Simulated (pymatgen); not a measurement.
# Site occupancy in a powder pattern: Ni for Co in CoSb₂Br₂O₃

CoSb₂Br₂O₃ in the triclinic space group P1̄; a = 5.297 Å, b = 8.170 Å, c = 8.563 Å, α = 87.4°, β = 82.5° and γ = 82.7° (computed by DFT). Kinematic patterns for neutrons of 1.594 Å, with 50 % of the Co atoms replaced at random by Ni. Each pattern is scaled to its strongest line.

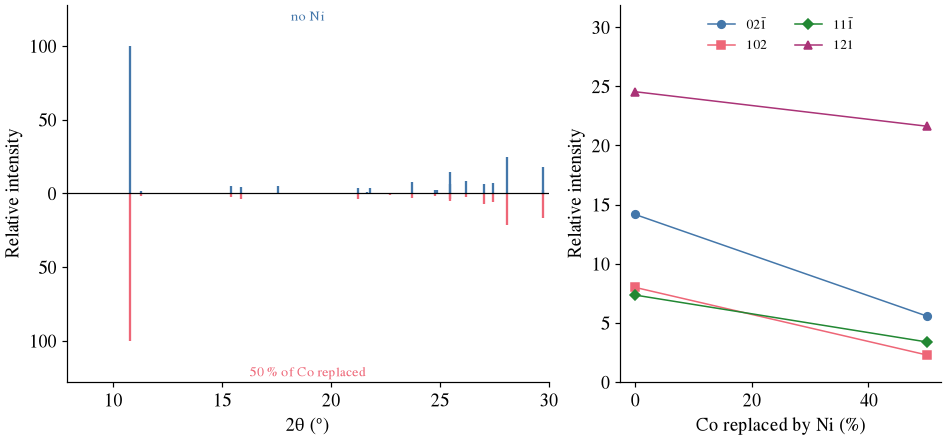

(021̄) at 25.48° changes most, from 14 % of the strongest line to 6 %. For neutrons Co has a scattering length of 2.5 fm and Ni one of 10.3 fm, so the site's average goes to 6.4 fm. The cell was kept fixed, so the lines stay where they are; in a real solid solution the lattice constants would change too and shift them. The run says nothing on whether this crystal structure is the stable one.

Run times and hardware (pymatgen, neutron powder pattern, CoSb2Br2O3): 2 runs, 1.3 s each, on 1 thread of Arm Neoverse V2, shared host.
